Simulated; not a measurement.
# CoC₄N₆: which moments are parallel?

CoC₄N₆ (space group Pnnm, No. 58). Collinear spins, PBEsol+U. Arrows show the moments; their direction in space is only a way to draw them. Other atoms are drawn small. Thin lines mark a cell that repeats in the calculation.

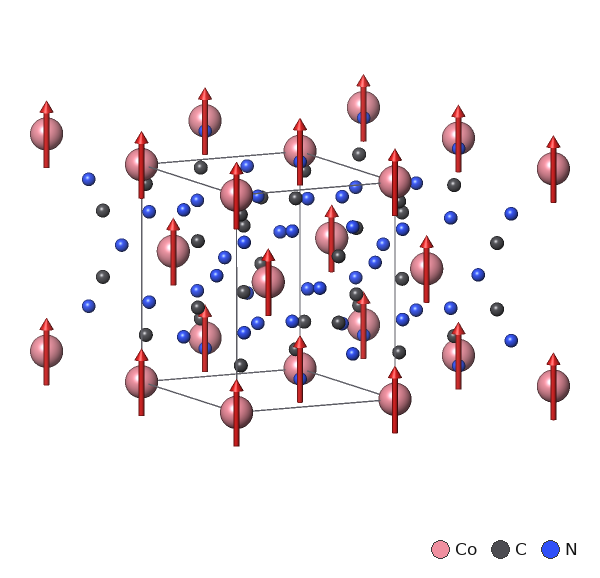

The Co atoms carry 2.56 μB each, as the program attributes them to the atoms. All Co moments point the same way: the order is ferromagnetic. One run doesn't tell whether another order has a lower energy.

The run (SCF, PBEsol+U, spin-polarised, CoC4N6, 22 atoms, k-mesh 6×6×4, cutoff 420 eV) took 3.4 min on 16 threads of Arm Neoverse V1, shared host.
